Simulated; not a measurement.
CH$_{7}$BNP: molecular dynamics (part 1 of 2)

System: CH$_{7}$BNP, SMILES NCBP.
Method: RKS revPBE-d4/def2-SVP.

The geometry comes from this level: PBE0-D4/def2-TZVP. Figures and captions count atoms from 1; the log counts them from 0 in places.

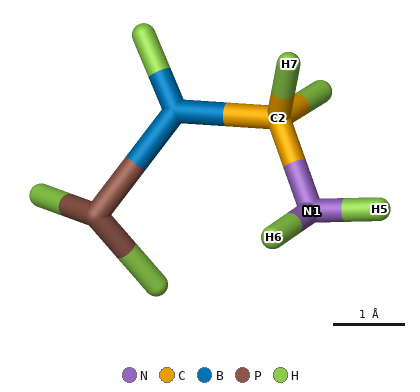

The starting structure (stick view, seen at a tilt; atoms are numbered from 1 in the order of the input). Bond lengths as drawn: B–C 1.56 Å, B–H 1.20 Å, B–P 1.88 Å, C–H 1.10 to 1.11 Å, C–N 1.45 Å, H–N 1.01 Å and H–P 1.41 Å.

## Input
```yaml
crystal:
  periodic: [false, false, false]
  atoms:
    - {symbol: N, position_ang: [-1.021194, 1.038240, -0.532113]}
    - {symbol: C, position_ang: [-0.867728, 0.054610, 0.527803]}
    - {symbol: B, position_ang: [0.508013, -0.671502, 0.606374]}
    - {symbol: P, position_ang: [1.928140, -0.266861, -0.549999]}
    - {symbol: H, position_ang: [-1.943742, 1.453134, -0.520152]}
    - {symbol: H, position_ang: [-0.357323, 1.793854, -0.418532]}
    - {symbol: H, position_ang: [-1.126953, 0.421055, 1.538204]}
    - {symbol: H, position_ang: [-1.583506, -0.767115, 0.358262]}
    - {symbol: H, position_ang: [0.705400, -1.428803, 1.513045]}
    - {symbol: H, position_ang: [1.268135, -0.163036, -1.793426]}
    - {symbol: H, position_ang: [2.556258, -1.520677, -0.708968]}
basis:
  gaussian: {orbitals: def2-SVP}
hamiltonian: {xc: {name: revPBE}, dispersion: d4}
md: {timestep: 1 fs, n_steps: 30, ensemble: nvt_nose_hoover, temperature: 700, initial_velocities: maxwell_boltzmann, seed: 901}
```

Run on 2 threads of Arm Neoverse N1, 23 GiB of memory available, shared host.

Launch command:
```bash
dft run in.yaml --threads 2 --pin off --events-out ev --progress --plain --max-ram 4352MiB
```

## Output
```
Functional definition: revPBE
  name "revPBE"
  cite "Zhang & Yang, Phys. Rev. Lett. 80, 890 (1998) doi:10.1103/PhysRevLett.80.890"
  cite "Perdew, Burke & Ernzerhof, Phys. Rev. Lett. 77, 3865 (1996) doi:10.1103/PhysRevLett.77.3865"
  parameter kappa = 1.245
  parameter beta = 0.06672455060314922
  exchange = pbe_x(kappa = kappa, mu = beta*pi^2/3)
  correlation = pbe_c(beta = beta)
1097 factors; their error is unknown
mean field evaluation 1: about -12588.3162 eV, gradient 6.0e1 eV
mean field evaluation 2: about -12532.0483 eV, gradient 1.3e2 eV
mean field evaluation 4: about -12597.0388 eV, gradient 1.1e1 eV
mean field evaluation 8: about -12597.4854 eV, gradient 1.1e-1 eV
mean field evaluation 16: about -12597.4460 eV, gradient 2.4e-3 eV
mean field -12597.44604521 eV, -462.9476033059 hartree, gradient 2.3e-5 eV, S^2 0.000000; 0 other end points of the search recorded, 0 dependent functions left out
the calculation of the forces begins
reference -12597.44608814 eV, -462.9476048834 hartree; 20, 20 occupied and 75, 75 virtual orbitals, 1097 factors
md step     0: t =     0.00 fs  T =   700.0 K  F+E_penalty+E_count = -12598.11463729 eV  E_kin = 0.814338 eV  conserved = -12597.30029930 eV  (30 SCF iters)
these checks for a lower state are left out or cut short: starts, cluster_reference, orbital_swaps, neighbouring_geometries, increment
1097 factors; their error is unknown
mean field -12597.30366813 eV, -462.9423710445 hartree, gradient 1.4e-5 eV, S^2 0.000000; 0 other end points of the search recorded, 0 dependent functions left out
the calculation of the forces begins
reference -12597.30371108 eV, -462.9423726229 hartree; 20, 20 occupied and 75, 75 virtual orbitals, 1097 factors
md step     1: t =     1.00 fs  T =   586.8 K  F+E_penalty+E_count = -12597.97296898 eV  E_kin = 0.682700 eV  conserved = -12597.29027157 eV  (29 SCF iters, 5 dispersion substeps)
[... from here on the SCF iterations and repeated set-up lines of each step are left out, up to the last step ...]
md step     2: t =     2.00 fs  T =   410.4 K  F+E_penalty+E_count = -12597.74565839 eV  E_kin = 0.477411 eV  conserved = -12597.26827060 eV  (30 SCF iters, 5 dispersion substeps)
md step     3: t =     3.00 fs  T =   389.9 K  F+E_penalty+E_count = -12597.72847519 eV  E_kin = 0.453587 eV  conserved = -12597.27496570 eV  (31 SCF iters, 5 dispersion substeps)
md step     4: t =     4.00 fs  T =   478.7 K  F+E_penalty+E_count = -12597.84601981 eV  E_kin = 0.556899 eV  conserved = -12597.28930053 eV  (30 SCF iters, 5 dispersion substeps)
md step     5: t =     5.00 fs  T =   505.4 K  F+E_penalty+E_count = -12597.87881359 eV  E_kin = 0.588008 eV  conserved = -12597.29113768 eV  (29 SCF iters, 5 dispersion substeps)
md step     6: t =     6.00 fs  T =   415.6 K  F+E_penalty+E_count = -12597.77005877 eV  E_kin = 0.483458 eV  conserved = -12597.28710718 eV  (30 SCF iters, 5 dispersion substeps)
md step     7: t =     7.00 fs  T =   260.9 K  F+E_penalty+E_count = -12597.58048968 eV  E_kin = 0.303550 eV  conserved = -12597.27760474 eV  (30 SCF iters, 5 dispersion substeps)
md step     8: t =     8.00 fs  T =   158.7 K  F+E_penalty+E_count = -12597.45430863 eV  E_kin = 0.184566 eV  conserved = -12597.27053579 eV  (31 SCF iters, 5 dispersion substeps)
md step     9: t =     9.00 fs  T =   187.7 K  F+E_penalty+E_count = -12597.49234249 eV  E_kin = 0.218371 eV  conserved = -12597.27490283 eV  (31 SCF iters, 5 dispersion substeps)
md step    10: t =    10.00 fs  T =   305.3 K  F+E_penalty+E_count = -12597.63617076 eV  E_kin = 0.355160 eV  conserved = -12597.28218219 eV  (30 SCF iters, 5 dispersion substeps)
md step    11: t =    11.00 fs  T =   417.1 K  F+E_penalty+E_count = -12597.77156109 eV  E_kin = 0.485224 eV  conserved = -12597.28790554 eV  (30 SCF iters, 5 dispersion substeps)
md step    12: t =    12.00 fs  T =   445.8 K  F+E_penalty+E_count = -12597.80821786 eV  E_kin = 0.518656 eV  conserved = -12597.29164594 eV  (29 SCF iters, 5 dispersion substeps)
md step    13: t =    13.00 fs  T =   367.3 K  F+E_penalty+E_count = -12597.70966829 eV  E_kin = 0.427239 eV  conserved = -12597.28503487 eV  (29 SCF iters, 5 dispersion substeps)
md step    14: t =    14.00 fs  T =   284.9 K  F+E_penalty+E_count = -12597.59920645 eV  E_kin = 0.331428 eV  conserved = -12597.27083833 eV  (29 SCF iters, 5 dispersion substeps)
md step    15: t =    15.00 fs  T =   332.6 K  F+E_penalty+E_count = -12597.66405307 eV  E_kin = 0.386953 eV  conserved = -12597.28063363 eV  (29 SCF iters, 5 dispersion substeps)
md step    16: t =    16.00 fs  T =   421.1 K  F+E_penalty+E_count = -12597.77930664 eV  E_kin = 0.489825 eV  conserved = -12597.29364048 eV  (29 SCF iters, 5 dispersion substeps)
md step    17: t =    17.00 fs  T =   409.4 K  F+E_penalty+E_count = -12597.75818928 eV  E_kin = 0.476328 eV  conserved = -12597.28674829 eV  (28 SCF iters, 5 dispersion substeps)
md step    18: t =    18.00 fs  T =   336.8 K  F+E_penalty+E_count = -12597.66659583 eV  E_kin = 0.391836 eV  conserved = -12597.28033793 eV  (28 SCF iters, 5 dispersion substeps)
md step    19: t =    19.00 fs  T =   271.0 K  F+E_penalty+E_count = -12597.59015382 eV  E_kin = 0.315275 eV  conserved = -12597.28105759 eV  (30 SCF iters, 5 dispersion substeps)
md step    20: t =    20.00 fs  T =   216.6 K  F+E_penalty+E_count = -12597.52475778 eV  E_kin = 0.251999 eV  conserved = -12597.27945483 eV  (31 SCF iters, 5 dispersion substeps)
md step    21: t =    21.00 fs  T =   186.8 K  F+E_penalty+E_count = -12597.48678706 eV  E_kin = 0.217319 eV  conserved = -12597.27662531 eV  (29 SCF iters, 5 dispersion substeps)
md step    22: t =    22.00 fs  T =   211.1 K  F+E_penalty+E_count = -12597.51409908 eV  E_kin = 0.245573 eV  conserved = -12597.27617428 eV  (30 SCF iters, 5 dispersion substeps)
md step    23: t =    23.00 fs  T =   294.0 K  F+E_penalty+E_count = -12597.61337432 eV  E_kin = 0.342046 eV  conserved = -12597.27964123 eV  (30 SCF iters, 5 dispersion substeps)
md step    24: t =    24.00 fs  T =   387.9 K  F+E_penalty+E_count = -12597.73005429 eV  E_kin = 0.451276 eV  conserved = -12597.28803663 eV  (29 SCF iters, 5 dispersion substeps)
md step    25: t =    25.00 fs  T =   398.6 K  F+E_penalty+E_count = -12597.74731590 eV  E_kin = 0.463758 eV  conserved = -12597.29394946 eV  (29 SCF iters, 5 dispersion substeps)
md step    26: t =    26.00 fs  T =   300.5 K  F+E_penalty+E_count = -12597.61752438 eV  E_kin = 0.349599 eV  conserved = -12597.27936200 eV  (29 SCF iters, 5 dispersion substeps)
md step    27: t =    27.00 fs  T =   272.2 K  F+E_penalty+E_count = -12597.56996515 eV  E_kin = 0.316626 eV  conserved = -12597.26567132 eV  (29 SCF iters, 5 dispersion substeps)
md step    28: t =    28.00 fs  T =   433.2 K  F+E_penalty+E_count = -12597.77712758 eV  E_kin = 0.503917 eV  conserved = -12597.28669856 eV  (30 SCF iters, 5 dispersion substeps)
md step    29: t =    29.00 fs  T =   581.9 K  F+E_penalty+E_count = -12597.96077891 eV  E_kin = 0.676966 eV  conserved = -12597.29901197 eV  (29 SCF iters, 5 dispersion substeps)
these checks for a lower state are left out or cut short: starts, cluster_reference, orbital_swaps, neighbouring_geometries, increment
1097 factors; their error is unknown
mean field -12597.24364122 eV, -462.9401650966 hartree, gradient 1.2e-5 eV, S^2 0.000000; 0 other end points of the search recorded, 0 dependent functions left out
the calculation of the forces begins
reference -12597.24368428 eV, -462.9401666788 hartree; 20, 20 occupied and 75, 75 virtual orbitals, 1097 factors
1097 factors; their error is unknown
mean field evaluation 256: about -12532.8899 eV, gradient 1.3e2 eV
mean field -12597.24364122 eV, -462.9401650966 hartree, gradient 2.0e-5 eV, S^2 0.000000; 1 other end points of the search recorded, 0 dependent functions left out
the calculation of the forces begins
reference -12597.24368428 eV, -462.9401666788 hartree; 20, 20 occupied and 75, 75 virtual orbitals, 1097 factors
md step    30: t =    30.00 fs  T =   550.9 K  F+E_penalty+E_count = -12597.91362111 eV  E_kin = 0.640871 eV  conserved = -12597.28988756 eV  (31 SCF iters, 5 dispersion substeps)
```

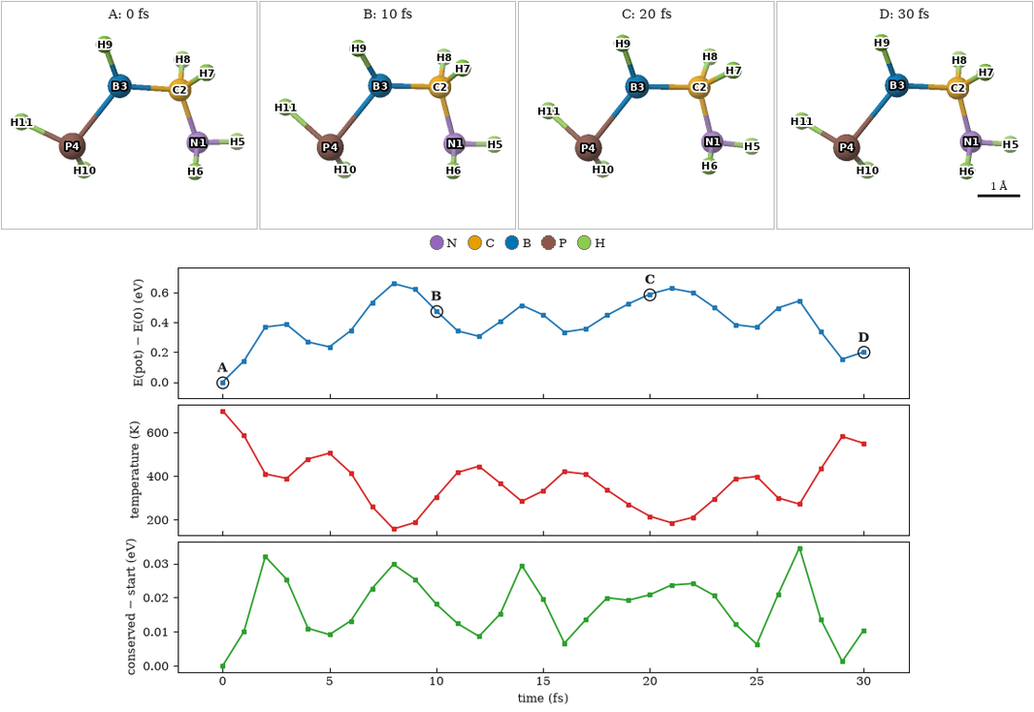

Frames of the molecular dynamics (ball-and-stick, seen at a tilt) above the curves, on which the letters mark them. The trajectory kept here has 31 frames over 30 fs. The temperature starts at 700 K, ranges from 159 to 700 K and averages 350 K over the second half. The potential energy ends 0.201 eV above its first value. The conserved quantity stays within 0.035 eV. After an unweighted best fit of the last frame on the first, the root-mean-square displacement is 0.10 Å.

```
Total energy: -12597.91366417 eV, -462.9647879856 hartree
Atom 0 at    -0.980711     1.000752    -0.522001 Å, force     0.663987     1.101608    -0.777827 eV/Å
Atom 1 at    -0.948826     0.040516     0.537684 Å, force     1.601220     0.907864     1.435413 eV/Å
Atom 2 at     0.482871    -0.641882     0.656629 Å, force     0.242269    -0.352606    -0.267306 eV/Å
Atom 3 at     1.960203    -0.259071    -0.576458 Å, force    -1.302052     1.391634     0.698673 eV/Å
Atom 4 at    -1.872601     1.477406    -0.568364 Å, force    -0.569256     0.371036    -0.087065 eV/Å
Atom 5 at    -0.260061     1.750796    -0.384789 Å, force    -0.619727    -0.608523    -0.069298 eV/Å
Atom 6 at    -1.167461     0.486923     1.606445 Å, force    -0.084219    -0.794276    -0.999507 eV/Å
Atom 7 at    -1.641841    -0.772275     0.315270 Å, force    -0.630671    -0.577835     0.222940 eV/Å
Atom 8 at     0.671645    -1.427207     1.572740 Å, force     0.102049     0.029132    -0.026168 eV/Å
Atom 9 at     1.127455    -0.045986    -1.735633 Å, force     0.145146    -0.043960     0.090676 eV/Å
Atom 10 at     2.349328    -1.549398    -0.821424 Å, force     0.451253    -1.424075    -0.220532 eV/Å
Dipole moment:    -0.275416     0.117975     0.066583 e Å
```

## Trajectory as extended XYZ (Å, eV, eV/Å), 31 frames, from step=0 to step=30
```
11
Properties=species:S:1:pos:R:3:forces:R:3 step=0 time_fs=0.0 energy=-12598.11464 temperature=700.0
N    -1.0212    1.0382   -0.5321    0.1485  -0.5809  -0.4625
C    -0.8677    0.0546    0.5278    0.1760   0.3522  -0.3406
B     0.5080   -0.6715    0.6064    0.0546  -0.0092  -0.1467
P     1.9281   -0.2669   -0.5500    0.1703   0.3531   0.2539
H    -1.9437    1.4531   -0.5202   -0.5642   0.3111   0.0160
H    -0.3573    1.7939   -0.4185    0.3856   0.5043   0.0992
H    -1.1270    0.4211    1.5382   -0.1417   0.1036   0.6152
H    -1.5835   -0.7671    0.3583   -0.3340  -0.4388  -0.0187
H     0.7054   -1.4288    1.5130    0.1123  -0.3060   0.3826
H     1.2681   -0.1630   -1.7934   -0.2191   0.0757  -0.3542
H     2.5563   -1.5207   -0.7090    0.2116  -0.3651  -0.0441
11
Properties=species:S:1:pos:R:3:forces:R:3 step=1 time_fs=1.0 energy=-12597.97297 temperature=586.8
N    -1.0175    1.0378   -0.5363    0.7338   0.4282  -0.1063
C    -0.8748    0.0512    0.5388    0.3033  -0.8506  -2.8312
B     0.4989   -0.6690    0.6083    0.3763   0.0416  -0.4580
P     1.9314   -0.2661   -0.5518   -0.4114   1.0024   0.2139
H    -1.9501    1.4536   -0.5239   -0.1586   0.2415   0.0370
H    -0.3272    1.8202   -0.4131   -0.6718  -0.6104  -0.0295
H    -1.0781    0.3926    1.5016   -0.8437   0.9527   2.7534
H    -1.6008   -0.7916    0.3455    0.1528   0.1900   0.1904
H     0.7351   -1.4190    1.5036    0.0630  -0.4056   0.5303
H     1.2566   -0.1556   -1.8011   -0.0699   0.0196  -0.1310
H     2.5109   -1.5137   -0.6808    0.5263  -1.0095  -0.1689
11
Properties=species:S:1:pos:R:3:forces:R:3 step=2 time_fs=2.0 energy=-12597.74566 temperature=410.4
N    -1.0133    1.0376   -0.5406    0.8413   1.0398   0.2183
C    -0.8816    0.0471    0.5475    0.2324  -1.6315  -4.5924
B     0.4902   -0.6665    0.6097    0.7192  -0.0233  -0.6022
P     1.9346   -0.2651   -0.5536   -0.8310   1.4452   0.1082
H    -1.9580    1.4564   -0.5273    0.3109   0.1165   0.0498
H    -0.3035    1.8406   -0.4080   -1.3148  -1.2827  -0.1069
H    -1.0374    0.3734    1.4914   -1.2215   1.4965   4.1483
H    -1.6167   -0.8143    0.3345    0.5074   0.7006   0.3960
H     0.7654   -1.4130    1.4992   -0.0241  -0.3839   0.5294
H     1.2444   -0.1480   -1.8100    0.0847  -0.0437   0.1010
H     2.4706   -1.5163   -0.6543    0.6952  -1.4335  -0.2495
11
Properties=species:S:1:pos:R:3:forces:R:3 step=3 time_fs=3.0 energy=-12597.72847 temperature=389.9
N    -1.0085    1.0381   -0.5447    0.6189   1.1943   0.4945
C    -0.8882    0.0417    0.5525   -0.0988  -1.4079  -4.0538
B     0.4821   -0.6640    0.6107    1.0736  -0.1768  -0.5616
P     1.9376   -0.2636   -0.5553   -0.9975   1.4725  -0.0156
H    -1.9629    1.4603   -0.5302    0.6673  -0.0022   0.0449
H    -0.2925    1.8488   -0.4039   -1.5167  -1.5028  -0.1287
H    -1.0084    0.3684    1.5209   -1.1257   1.2196   3.2770
H    -1.6277   -0.8303    0.3274    0.6602   0.9991   0.5445
H     0.7955   -1.4108    1.4998   -0.1573  -0.2566   0.3913
H     1.2330   -0.1408   -1.8179    0.2151  -0.1061   0.2920
H     2.4370   -1.5327   -0.6302    0.6610  -1.4331  -0.2846
11
Properties=species:S:1:pos:R:3:forces:R:3 step=4 time_fs=4.0 energy=-12597.84602 temperature=478.7
N    -1.0033    1.0394   -0.5484    0.1987   0.8887   0.7204
C    -0.8949    0.0351    0.5542   -0.3455  -0.5293  -2.1094
B     0.4750   -0.6616    0.6111    1.4063  -0.3546  -0.3783
P     1.9402   -0.2616   -0.5570   -0.9399   1.0680  -0.1044
H    -1.9615    1.4642   -0.5326    0.8043  -0.0715   0.0207
H    -0.2959    1.8426   -0.4011   -1.3048  -1.3048  -0.0923
H    -0.9901    0.3751    1.5817   -0.8727   0.4752   1.0425
H    -1.6323   -0.8367    0.3254    0.6050   1.0651   0.6103
H     0.8241   -1.4109    1.5042   -0.3209  -0.0757   0.1750
H     1.2236   -0.1346   -1.8231    0.3029  -0.1596   0.4122
H     2.4097   -1.5628   -0.6088    0.4665  -1.0013  -0.2966
11
Properties=species:S:1:pos:R:3:forces:R:3 step=5 time_fs=5.0 energy=-12597.87881 temperature=505.4
N    -0.9979    1.0414   -0.5517   -0.3924   0.0801   0.8744
C    -0.9019    0.0282    0.5542   -0.2819   0.4169  -0.4421
B     0.4691   -0.6596    0.6112    1.6820  -0.4980  -0.1332
P     1.9425   -0.2593   -0.5588   -0.7654   0.4145  -0.1201
H    -1.9523    1.4674   -0.5349    0.6823  -0.0693  -0.0167
H    -0.3118    1.8239   -0.3991   -0.6629  -0.6638   0.0218
H    -0.9802    0.3864    1.6525   -0.6867  -0.1504  -0.8661
H    -1.6312   -0.8329    0.3293    0.3503   0.8970   0.5890
H     0.8496   -1.4119    1.5103   -0.4847   0.1022  -0.0475
H     1.2171   -0.1299   -1.8243    0.3406  -0.1980   0.4493
H     2.3868   -1.6025   -0.5903    0.2187  -0.3313  -0.3088
11
Properties=species:S:1:pos:R:3:forces:R:3 step=6 time_fs=6.0 energy=-12597.77006 temperature=415.6
N    -0.9928    1.0434   -0.5544   -1.1265  -1.1976   0.9131
C    -0.9091    0.0215    0.5539    0.0783   1.2682   0.5079
B     0.4647   -0.6580    0.6112    1.8724  -0.5768   0.0917
P     1.9446   -0.2569   -0.5606   -0.5690  -0.2632  -0.0516
H    -1.9366    1.4699   -0.5373    0.3180   0.0103  -0.0559
H    -0.3341    1.7989   -0.3969    0.3697   0.3918   0.2301
H    -0.9769    0.3962    1.7151   -0.5727  -0.4999  -1.9751
H    -1.6267   -0.8205    0.3389   -0.0857   0.5027   0.4859
H     0.8705   -1.4118    1.5160   -0.6192   0.2361  -0.2208
H     1.2140   -0.1271   -1.8212    0.3267  -0.2176   0.4037
H     2.3661   -1.6453   -0.5747    0.0079   0.3460  -0.3289
11
Properties=species:S:1:pos:R:3:forces:R:3 step=7 time_fs=7.0 energy=-12597.58049 temperature=260.9
N    -0.9885    1.0446   -0.5564   -1.7264  -2.5269   0.8546
C    -0.9162    0.0159    0.5540    0.6271   2.0221   0.9678
B     0.4620   -0.6569    0.6113    1.9549  -0.5840   0.2405
P     1.9465   -0.2546   -0.5624   -0.3946  -0.8237   0.0912
H    -1.9178    1.4725   -0.5403   -0.1951   0.1496  -0.0843
H    -0.3528    1.7776   -0.3925    1.4287   1.4770   0.4729
H    -0.9790    0.4012    1.7588   -0.4950  -0.6404  -2.4844
H    -1.6231   -0.8033    0.3530   -0.6322  -0.0487   0.3243
H     0.8854   -1.4095    1.5195   -0.7039   0.3045  -0.3148
H     1.2139   -0.1264   -1.8142    0.2642  -0.2177   0.2841
H     2.3454   -1.6849   -0.5622   -0.1277   0.8881  -0.3518
11
Properties=species:S:1:pos:R:3:forces:R:3 step=8 time_fs=8.0 energy=-12597.45431 temperature=158.7
N    -0.9854    1.0440   -0.5579   -1.6533  -3.0429   0.8470
C    -0.9228    0.0119    0.5549    1.1625   2.5650   1.1744
B     0.4610   -0.6563    0.6115    1.9141  -0.5237   0.2854
P     1.9482   -0.2525   -0.5642   -0.2501  -1.2176   0.2866
H    -1.9010    1.4766   -0.5441   -0.6639   0.2929  -0.0919
H    -0.3579    1.7704   -0.3836    1.7873   1.7981   0.5671
H    -0.9859    0.4001    1.7786   -0.4325  -0.6543  -2.6452
H    -1.6255   -0.7866    0.3703   -1.1099  -0.5640   0.1571
H     0.8936   -1.4042    1.5200   -0.7272   0.2993  -0.3174
H     1.2163   -0.1278   -1.8046    0.1610  -0.2000   0.1068
H     2.3235   -1.7159   -0.5531   -0.1879   1.2473  -0.3700
11
Properties=species:S:1:pos:R:3:forces:R:3 step=9 time_fs=9.0 energy=-12597.49234 temperature=187.7
N    -0.9834    1.0414   -0.5588   -0.8467  -2.3345   0.9966
C    -0.9285    0.0100    0.5567    1.4185   2.6709   1.2097
B     0.4618   -0.6562    0.6121    1.7477  -0.4028   0.2190
P     1.9500   -0.2508   -0.5659   -0.1363  -1.4430   0.5041
H    -1.8904    1.4834   -0.5487   -0.8519   0.3495  -0.0754
H    -0.3458    1.7805   -0.3693    1.1508   1.0413   0.3945
H    -0.9969    0.3927    1.7731   -0.3759  -0.5818  -2.5855
H    -1.6385   -0.7752    0.3891   -1.2674  -0.7760   0.0435
H     0.8949   -1.3961    1.5174   -0.6853   0.2202  -0.2268
H     1.2204   -0.1311   -1.7939    0.0319  -0.1681  -0.1013
H     2.2997   -1.7351   -0.5476   -0.1854   1.4243  -0.3782
```

Run time: the run behind this (11 atoms in its input) took 77 s of wall time on 2 threads of Arm Neoverse N1. The machine was shared, so the time is rough. The program was a development build.
